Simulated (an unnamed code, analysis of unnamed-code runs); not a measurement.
# C_N (−1) in a 96-atom cell of AlN (P6_3mc), part 2 of 2

Wanted: the geometry of C_N at charge −1 in AlN (P6_3mc), and the states that it brings. We take a cell of 96 host atoms with 1 N taken out and 1 C put in.

unnamed code; plane-wave PAW DFT, LDA; relaxation and single points of a defect supercell at fixed charge in a uniform background.

So far: The structure; Geometry, LDA.

### Step 3. Single point on the relaxed structure

Level of this step: plane-wave PAW DFT, LDA; single point of a charged defect supercell on the structure relaxed with LDA (unnamed code).

This run also reports how far each state near the gap is spread.

Input file qm1.point/input.yaml:

```yaml
crystal:
  checkpoint: "../qm1.relax_smeared.run"
  host: checkpoint
total_charge: -1
basis:
  ecutwfc: 420
  xc_grid: 2
hamiltonian:
  xc: lda
kpoints:
  mp_grid: { grid: [1, 1, 1] }
scf:
  occupations: { method: fermi_dirac, width: 0.01 }
  max_iter: 60
output:
  forces: true
  eigenvalues: true
  charged_corrections:
    epsilon: [4.5, 4.5, 4.73]
    static_epsilon: [8.21, 8.21, 9.77]
    defect_position: [0.5, 0.666667, 0.4395]
  eigenstates: { localisation: true }
  populations: true
  band_densities: [{ bands: [v1, v1] }, { bands: [c1, c1] }]
  write_density: true
  write_potential: true
  volumetric_format: npy
  elf: true
checkpoint:
  write: "../qm1.point.run"
  compress: false
  write_wavefunctions: false
  write_every: 100000
```

Run with:

```console
$ dft run input.yaml --threads 4 --pin off --max-ram 7536MiB --backend cpu --events-out ev --progress --plain --runs-dir out
```

Numbers of over 12 decimals in the logs are rounded to 6 here.

Output:

```text
[...]
Warning: at least one further symmetry operation maps every atom of the structure, as the run holds it, onto an atom to within 3.07e-5 (fractional), and is not used: no operation is sought that the atoms, as the run holds them, miss by more than 2.00e-5, [...]
crystal.checkpoint: the structure is that of <dir>, a `relax` run, at its step 5: its result, under lda at a charge of -1 e; 96 atoms read, 0 with a starting moment; no density is read with it (checkpoint.read); crystal.structure_sha256 for this input is
[...]
Crystal: 96 atoms, lattice volume = 980.230 Å³
Basis set: ecut = 420 eV, 19239 PW (Γ), exchange–correlation on 144×144×144 points (8 copies of the dense FFT grid, shifted against one another)
Bands: 288, of which v1, the nominal top of the filled ones, is band 192 counted from 1 (191 counted from 0)
Symmetry: 1 space group operations
[...]
k-points: 1
[...]
SCF iter   1: F=—  HF=-42569.288413 eV  |F-HF|=—  |Δ(HF+E_count)|=         —  Δρ=1.19e-2  dr2=1.63e0  ethr=1.77e-3  ⟨swp⟩=6.0  Hψ=1324  notcnv=0  defer=29
[...]
SCF iter   8: F=-42568.777722 eV  HF=-42568.777722 eV  |F-HF|=8.72e-9  |Δ(HF+E_count)|=   6.75e-8  Δρ=1.34e-6  dr2=2.20e-8  ethr=2.60e-11  ⟨swp⟩=28.0  Hψ=2369  notcnv=0
SCF 1 converged in 8 iterations: F = -42568.777722 eV  dr2 = 2.20e-8
[...]
SCF converged after 8 iterations
Free energy (F): -42568.777722 eV
[...]
Internal energy: -42568.777722 eV  (E = F + TS)
E sigma→0 (E₀):  -42568.777722 eV
Fermi energy:    9.705075 eV
[...]
--- Forces (eV/Å), atoms counted from 1 ---
  atom   1  Al     0.00046199     0.00024428    -0.00128974
  atom   2  Al     0.00058860     0.00004505    -0.00100080
  [... 27 atoms left out ...]
  atom  30  Al     0.00045170    -0.00719509     0.00440534
  [... 2 atoms left out ...]
  atom  33  N     -0.00007630    -0.00056225    -0.00096151
  [... 39 atoms left out ...]
  atom  73  Al     0.00009424     0.00074180    -0.00624994
  [... 2 atoms left out ...]
  atom  76  Al    -0.00555837     0.00244272     0.00406885
  atom  77  Al     0.00552362     0.00438940     0.00454853
  [... 1 atom left out ...]
  atom  79  N     -0.00191184     0.00139247    -0.00082341
  atom  80  N      0.00086482     0.00053470    -0.00058485
  [... 1 atom left out ...]
  atom  82  C     -0.00045220     0.00062032     0.00035909
  [... 2 atoms left out ...]
  atom  85  Al    -0.00001528     0.00052644    -0.00336590
  [... 6 atoms left out ...]
  atom  92  N      0.00107391    -0.00027974     0.00105202
  [... 4 atoms left out ...]
  max |Σ_I F_I| component: 1.90e-5 eV/Å
[...]
F Makov-Payne    = n/a  (the rows are of the electrons' constant alone; dft place-levels tells what screens the charge)
[...]
--- Band table (eV) ---
[...]
--- Löwdin populations: 96 sites ---
  site symbol       q [e]
     0     Al      1.9274
     1     Al      1.9259
  [... 27 atoms left out ...]
    29     Al      1.9832
  [... 2 atoms left out ...]
    32      N      6.0169
  [... 39 atoms left out ...]
    72     Al      1.9868
  [... 2 atoms left out ...]
    75     Al      1.9832
    76     Al      1.9832
  [... 1 atom left out ...]
    78      N      6.0169
    79      N      6.0169
  [... 1 atom left out ...]
    81      C      5.2676
  [... 2 atoms left out ...]
    84     Al      1.9212
  [... 6 atoms left out ...]
    91      N      6.0221
  [... 4 atoms left out ...]
  spilling = 0.008115 (of n_electrons = 384.000000)
--- Band densities, each state counted as filled ---
  window                                       electrons  max residual (eV)  cut levels
  bands: [v1, v1]                               2.000000            9.3e-10           0
  bands: [c1, c1]                               2.000000             8.6e-5           0
```

Elapsed: 3.7 s, on 4 threads of AMD EPYC 9R45, shared host; peak memory 1.1 GiB.

In the SCF lines HF is the Harris–Foulkes energy and dr2 the Hartree energy of the density residual, in eV; the loop may stop once dr2 is under the threshold and the program's other checks hold. Hψ counts applications of the Hamiltonian.

States next to the filling edge at the first k-point, on the run's own zero (eigenstates.tsv). The participation number counts the atoms that a state is spread over, of 96; bands count from 0.

```tsv
spin	band	energy (eV)	occupation	participation	largest share on	share
both	186	6.782	2.00	55.3	N33	0.03
both	187	6.782	2.00	55.3	N57	0.03
both	188	6.984	2.00	55.8	C82	0.03
both	189	7.768	2.00	4.6	C82	0.44
both	190	7.769	2.00	4.6	C82	0.44
both	191	7.849	2.00	5.2	C82	0.41
both	192	11.561	0.00	93.2	N23	0.01
both	193	12.003	0.00	89.8	Al41	0.01
both	194	12.003	0.00	89.8	Al66	0.01
both	195	12.348	0.00	81.5	Al14	0.02
both	196	12.348	0.00	81.5	Al14	0.02
```

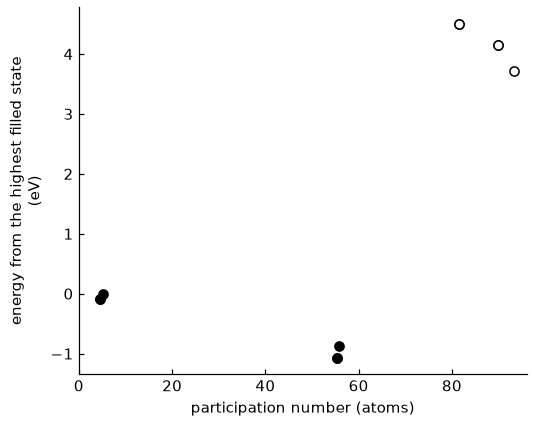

States next to the filling edge at the first k-point: energy against spread. Filled marks are occupied, open marks empty.

Under LDA at the zone centre alone, the highest filled state is spread over 5 of 96 atoms, and the lowest empty one, 3.71 eV above it, is spread over 93 of 96 atoms.

Valence electrons by atom (Löwdin), nearest atoms first, with the excess over far atoms of the same element, which can also hold differences between inequivalent host sites (the log counts sites from 0):

```tsv
atom	distance from the centre (Å)	electrons	excess
C82	0.03	5.268	-
Al73	1.87	1.987	0.060
Al77	1.88	1.983	0.056
Al30	1.88	1.983	0.056
Al76	1.89	1.983	0.056
Al85	2.98	1.921	-0.006
N80	3.09	6.017	-0.003
N33	3.09	6.017	-0.003
```

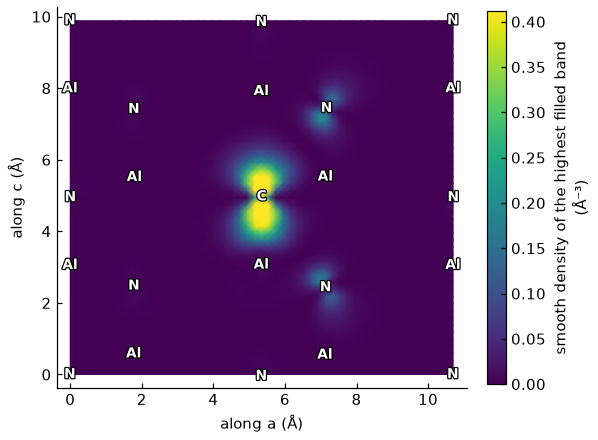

Smooth density of the highest filled band in the ac plane at fractional y = 0.667, through the centre, with atoms of Al and N and C within 0.45 Å of it.

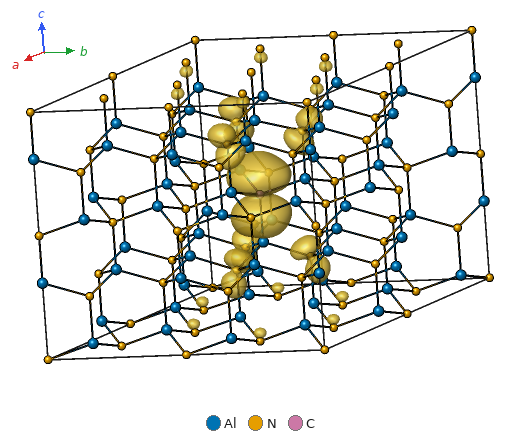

Surface of smooth density of the highest filled band = 0.02 Å⁻³, which holds about 70 % of the integral of its size.

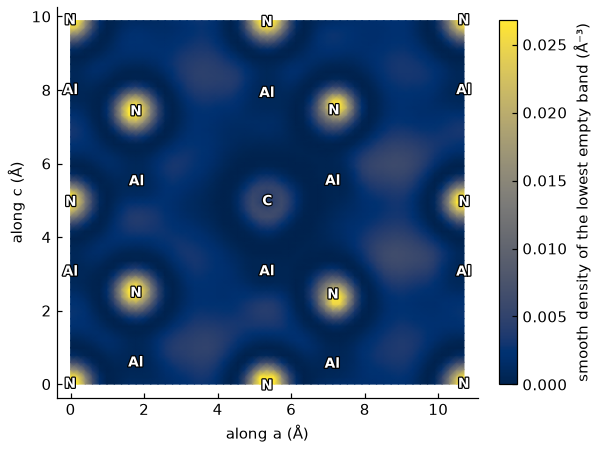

Smooth density of the lowest empty band in the ac plane at fractional y = 0.667, through the centre, with atoms of Al and N and C within 0.45 Å of it.

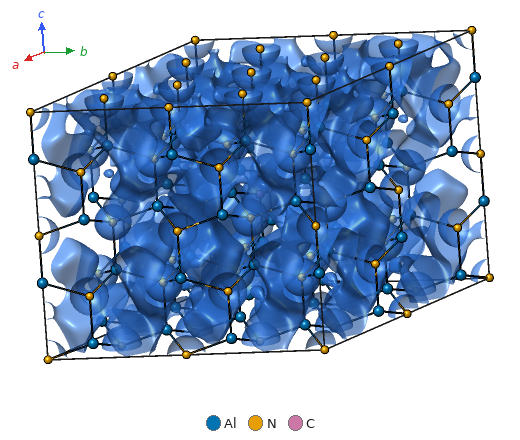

Surface of smooth density of the lowest empty band = 0.0021 Å⁻³, which holds about 70 % of the integral of its size.

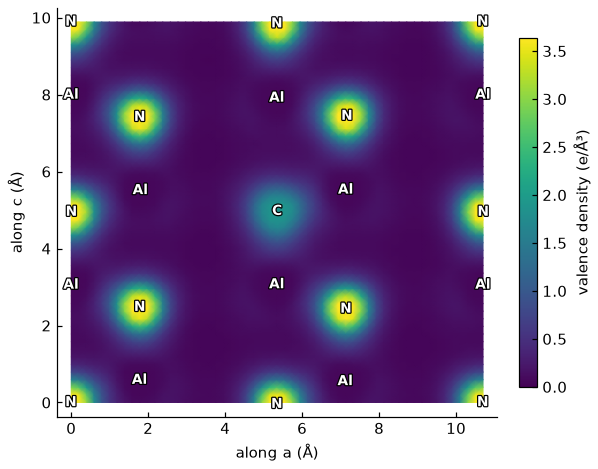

Valence density in the ac plane at fractional y = 0.667, through the centre, with atoms of Al and N and C within 0.45 Å of it. It is the smooth field of the valence electrons, not physical close to the nuclei.

From the caveats of place-levels on the LDA run of this state at the zone centre alone, each cut to its opening words:

- charge −1: it parts from the run at its places by a charge that spreads by about 2.5 Å along one vector (1.7 Å or more is wide), by its potential at epsilon [4.5, 4.5, [...]
- charge −1: its only k-point is the zone centre, where a defect's energies can be off by tenths of an eV or more

### Step 4. Outcome

| Item | Value |
| --- | --- |
| charge | −1 |
| total moment | none, the run has no spin polarisation |
| energy gained in the first finished relaxation of this state as set up | 3.00 eV, from the randomly displaced start |
| largest displacement from the ideal sites | 0.08 Å |
| neighbours of C82 | Al 1.88, Al 1.88, Al 1.88, Al 1.90, Al 2.95, N 3.07, N 3.07, N 3.07, N 3.11, N 3.11, N 3.11, N 3.12, N 3.12, N 3.12 Å |
| move of C82 off its site | 0.03 Å |
| highest filled state at the first k-point | spread over 5 of 96 atoms |
| lowest empty state at the first k-point | 3.71 eV above it, spread over 93 of 96 atoms |

In words: At charge −1 the cell relaxes by 3.00 eV from its start (a figure that depends in part on that start) in its first finished relaxation; after the last one (LDA) atoms stand up to 0.08 Å from the ideal sites; at the first k-point the highest filled state is spread over 5 of 96 atoms and the lowest empty one lies 3.71 eV above it. place-levels (LDA) holds charge −1 at 0 μB, and puts (0/−1) at 0.92 eV above the valence top, with a gap of 4.42 eV. The energy fell by 2.996 eV from the randomly displaced start; against the sites as typed, Al85 ends farthest off, by 0.08 Å, once the mean shift is taken out. Against a neutral run at the same places, place-levels reads the difference in charge as wide (2.49 Å where it is widest against the cell, wide from 1.71 Å); the carrier so read can be that of either run. Keep in mind: sampling at the zone centre alone can move energies of charged and open-shell states by tenths of an eV or more in cells of this size; LDA makes the gap too small and tends to spread out bound carriers.

[Logs are printed without paths, hosts, clocks, repeated set-up lines and the standing remarks that a program may print on its own settings, such as how far it seeks lower states.]

[Hosts, paths, dates, database ids (printed as entryN), source tags and the programs' standing remarks are cut or masked in the printed files.]

[A defect's name tells the site on which it was built; relaxed atoms can leave that site.]

[For some hosts the program warned that the k-mesh of the response run may be too coarse for force constants and the static dielectric constant; such warnings are not shown here.]
